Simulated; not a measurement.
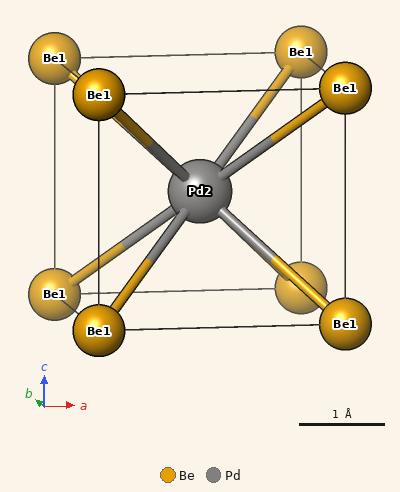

Figure 1. The structure as given in the input (ball-and-stick view of the cell of the calculation, seen slightly off an axis; atoms are numbered from 1 in the order of the input). An atom can appear more than once, as a periodic image.

**Two runs on BePd**

System: BePd (2 atoms in the cell).
Method of the first run: DFT PBEsol, scalar-relativistic, plane waves, PAW, no spin polarisation.

The structure derives from an entry of the Crystallography Open Database. Text and figures count atoms from 1; the logs count them from 0 in places.

Input file, the first run:
```yaml
crystal:
  lattice:
    - [2.95365, 0.0, 0.0]
    - [0.0, 2.95365, 0.0]
    - [0.0, 0.0, 2.813]
  atoms:
    - { symbol: Be, position: [0.0, 0.0, 0.0] }
    - { symbol: Pd, position: [0.5, 0.5, 0.5] }
basis:
  ecutwfc: 420
kpoints:
  mp_grid: { grid: [16, 16, 16] }
hamiltonian:
  xc: pbesol
scf:
  occupations: { method: gaussian, width: 0.15 }
output:
  forces: true
  stress: true
  eigenvalues: true
```

Command:
```bash
dft run input.yaml --threads 1 --pin off --max-ram 2560MiB --backend cpu --events-out ev --progress --plain --runs-dir out
```

Hardware: 1 thread of Arm Neoverse V1, 24 GiB of memory available, shared host.

Output, shortened to warnings, some set-up lines, iterations and results (the first run):
```
Basis set: ecut = 420 eV, 461 PW (Γ), exchange–correlation on 40×40×40 points (8 copies of the dense FFT grid, shifted against one another)
Symmetry: 16 space group operations
k-points: 405 of 4096
Initial density: superposition of atomic densities (neutral atoms: chi_scale 0, normalization atom), corrected by the library's trained network
[...]
SCF iter   1: F=—  HF=-6998.096974 eV  |F-HF|=—  |Δ(HF+E_count)|=         —  Δρ=9.27e-3  dr2=2.20e-2  ethr=1.77e-3  ⟨swp⟩=5.0  Hψ=32140  notcnv=0
SCF iter   2: F=—  HF=-6998.093348 eV  |F-HF|=—  |Δ(HF+E_count)|=   3.63e-3  Δρ=4.82e-3  dr2=6.54e-3  ethr=1.10e-4  ⟨swp⟩=1.0  Hψ=8910  notcnv=0
SCF iter   3: F=—  HF=-6998.091945 eV  |F-HF|=—  |Δ(HF+E_count)|=   1.40e-3  Δρ=2.74e-4  dr2=1.24e-5  ethr=3.27e-5  ⟨swp⟩=2.5  Hψ=7906  notcnv=0
SCF iter   4: F=—  HF=-6998.091955 eV  |F-HF|=—  |Δ(HF+E_count)|=   1.05e-5  Δρ=4.69e-5  dr2=1.69e-7  ethr=6.19e-8  ⟨swp⟩=2.6  Hψ=9574  notcnv=0
SCF iter   5: F=-6998.091956 eV  HF=-6998.091956 eV  |F-HF|=5.47e-10  |Δ(HF+E_count)|=   9.47e-8  Δρ=3.02e-6  dr2=1.57e-9  ethr=8.45e-10  ⟨swp⟩=2.6  Hψ=9180  notcnv=0
SCF iter   6: F=-6998.091956 eV  HF=-6998.091956 eV  |F-HF|=3.82e-11  |Δ(HF+E_count)|=  5.46e-11  Δρ=6.81e-7  dr2=6.96e-11  ethr=7.83e-12  ⟨swp⟩=1.9  Hψ=17572  notcnv=0
SCF 1 converged in 6 iterations: F = -6998.091956 eV  dr2 = 6.96e-11
SCF converged after 6 iterations
Free energy (F): -6998.091956 eV
Harris-Foulkes:  -6998.091956 eV  (|F-HF|=3.82e-11)
Internal energy: -6998.083009 eV  (E = F + TS)
E sigma→0 (E₀):  -6998.087482 eV
Entropy (-TS):   -0.008947 eV (-4.473 meV/atom)
Fermi energy:    14.725026 eV
--- Per-component energies (eV) ---
  E_band       = -223.857750
  E_kinetic    = 530.379959
  E_local      = -2336.143890  (includes V_loc(G=0)·N_el)
  E_nonlocal   = 222.091096
  E_hartree    = 960.621977
  E_xc         = -186.622063
  E_vxc        = -231.149384  (∫ρ·V_xc dr)
  E_paw        = -3741.441591  (= ΣΔE_a)
  E_vpaw       = -330.279511  (= ΣTr[D̂ρ^β])
  E_aug_tail   = 0.000220  (compensation charges beyond the density's cutoff)
  E_ewald      = -2447.280772
  E_core_change = 0.312055  (= ΣΔE_core)
  E_smearing   = -0.008947  (= −TS)
  E_closure    = 0.000000  (closes the sum)
  Σ components = -6998.091956   (vs F -6998.091956, Δ=0.00e0)
--- Forces (eV/Å), atoms counted from 1 ---
  atom   1  Be    -0.00000000     0.00000000     0.00000000
  atom   2  Pd     0.00000000     0.00000000     0.00000000
  max |Σ_I F_I| component: 9.98e-29 eV/Å
--- Stress (GPa, compression-positive) ---
      -17.709690       0.000000       0.000000
        0.000000     -17.709690       0.000000
        0.000000       0.000000     -13.858080
  P = ⅓ Tr σ = -16.4258 GPa (-164.258 kbar)
```

The input of the second run differs as follows (lines with − go, lines with + come):
```diff
-    - [0.0, 0.0, 2.813]
+    - [0.0, 0.0, 2.67235]
```

Predict how the results change.

With the same functional and potentials, the second run lies 24.0 meV per atom lower. The pressure goes from −16.43 to −8.59 GPa. The volume per atom goes from 12.27 to 11.66 Å³. The number of SCF iterations is the same. The plane waves at Γ go from 461 to 445.

Output, shortened to warnings, some set-up lines, iterations and results (the second run):
```
Basis set: ecut = 420 eV, 445 PW (Γ), exchange–correlation on 40×40×36 points (8 copies of the dense FFT grid, shifted against one another)
Symmetry: 16 space group operations
k-points: 405 of 4096
Initial density: superposition of atomic densities (neutral atoms: chi_scale 0, normalization atom), corrected by the library's trained network
[...]
SCF iter   1: F=—  HF=-6998.143699 eV  |F-HF|=—  |Δ(HF+E_count)|=         —  Δρ=8.30e-3  dr2=1.52e-2  ethr=1.77e-3  ⟨swp⟩=5.0  Hψ=32195  notcnv=0
SCF iter   2: F=—  HF=-6998.140904 eV  |F-HF|=—  |Δ(HF+E_count)|=   2.79e-3  Δρ=4.27e-3  dr2=4.27e-3  ethr=7.61e-5  ⟨swp⟩=1.0  Hψ=8910  notcnv=0
SCF iter   3: F=—  HF=-6998.139923 eV  |F-HF|=—  |Δ(HF+E_count)|=   9.81e-4  Δρ=2.31e-4  dr2=7.81e-6  ethr=2.13e-5  ⟨swp⟩=2.6  Hψ=7876  notcnv=0
SCF iter   4: F=—  HF=-6998.139947 eV  |F-HF|=—  |Δ(HF+E_count)|=   2.41e-5  Δρ=3.29e-5  dr2=7.30e-8  ethr=3.91e-8  ⟨swp⟩=2.6  Hψ=9582  notcnv=0
SCF iter   5: F=-6998.139948 eV  HF=-6998.139948 eV  |F-HF|=2.20e-10  |Δ(HF+E_count)|=   7.08e-8  Δρ=3.89e-6  dr2=1.59e-9  ethr=3.65e-10  ⟨swp⟩=2.6  Hψ=9241  notcnv=0
SCF iter   6: F=-6998.139948 eV  HF=-6998.139948 eV  |F-HF|=1.73e-11  |Δ(HF+E_count)|=  1.13e-10  Δρ=5.74e-7  dr2=4.44e-11  ethr=7.96e-12  ⟨swp⟩=1.7  Hψ=17881  notcnv=0
SCF 1 converged in 6 iterations: F = -6998.139948 eV  dr2 = 4.44e-11
SCF converged after 6 iterations
Free energy (F): -6998.139948 eV
Harris-Foulkes:  -6998.139948 eV  (|F-HF|=1.73e-11)
Internal energy: -6998.131595 eV  (E = F + TS)
E sigma→0 (E₀):  -6998.135771 eV
Entropy (-TS):   -0.008353 eV (-4.176 meV/atom)
Fermi energy:    15.661214 eV
--- Per-component energies (eV) ---
  E_band       = -206.968901
  E_kinetic    = 532.501018
  E_local      = -2279.912608  (includes V_loc(G=0)·N_el)
  E_nonlocal   = 222.087021
  E_hartree    = 940.575568
  E_xc         = -187.528950
  E_vxc        = -232.343589  (∫ρ·V_xc dr)
  E_paw        = -3741.552131  (= ΣΔE_a)
  E_vpaw       = -330.451949  (= ΣTr[D̂ρ^β])
  E_aug_tail   = 0.000205  (compensation charges beyond the density's cutoff)
  E_ewald      = -2484.613774
  E_core_change = 0.312055  (= ΣΔE_core)
  E_smearing   = -0.008353  (= −TS)
  E_closure    = 0.000000  (closes the sum)
  Σ components = -6998.139948   (vs F -6998.139948, Δ=0.00e0)
--- Forces (eV/Å), atoms counted from 1 ---
  atom   1  Be    -0.00000000     0.00000000     0.00000000
  atom   2  Pd     0.00000000    -0.00000000     0.00000000
  max |Σ_I F_I| component: 1.26e-29 eV/Å
--- Stress (GPa, compression-positive) ---
      -14.248965       0.000000       0.000000
        0.000000     -14.248965       0.000000
        0.000000       0.000000       2.719871
  P = ⅓ Tr σ = -8.5927 GPa (-85.927 kbar)
```

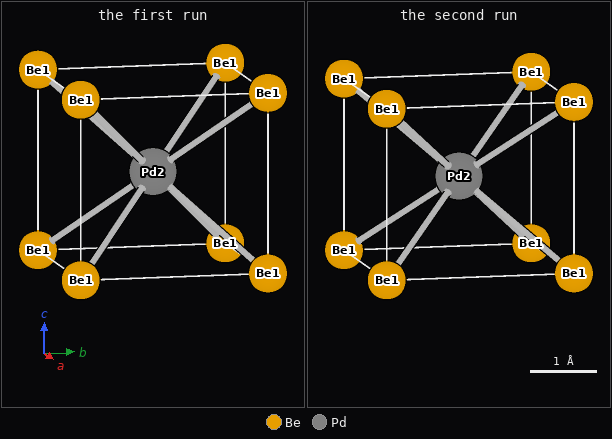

Figure 2. The two input geometries at one scale (ball-and-stick view of the cell of the calculation, seen slightly off an axis). No atom moves by more than 0.005 Å relative to the cell. The drawn cell changes as follows: a = b stay at 2.954 Å, c 2.813 → 2.672 Å (−5.0 %); the volume changes by −5.0 %. Among the contacts that change: Pd2–Pd2 2.813 → 2.672 Å, Be1–Pd2 2.518 → 2.479 Å.

The two runs side by side:

```tsv
quantity	the first run	the second run
outcome	converged	converged
free energy per atom (eV)	−3499.0460	−3499.0700
energy per atom, smearing taken to zero (eV)	−3499.0437	−3499.0679
gap on the mesh (eV)	0.00	0.00
pressure (GPa)	−16.43	−8.59
volume per atom (Å³)	12.27	11.66
largest force (eV/Å)	0.000	0.000
SCF iterations	6	6
irreducible k-points	405	405
plane waves at Γ	461	445
wall time (shared host)	6.4 s	6.3 s
```

For the first run: The cell is under a tension of 16.4 GPa at this level, so it is not at its equilibrium volume.
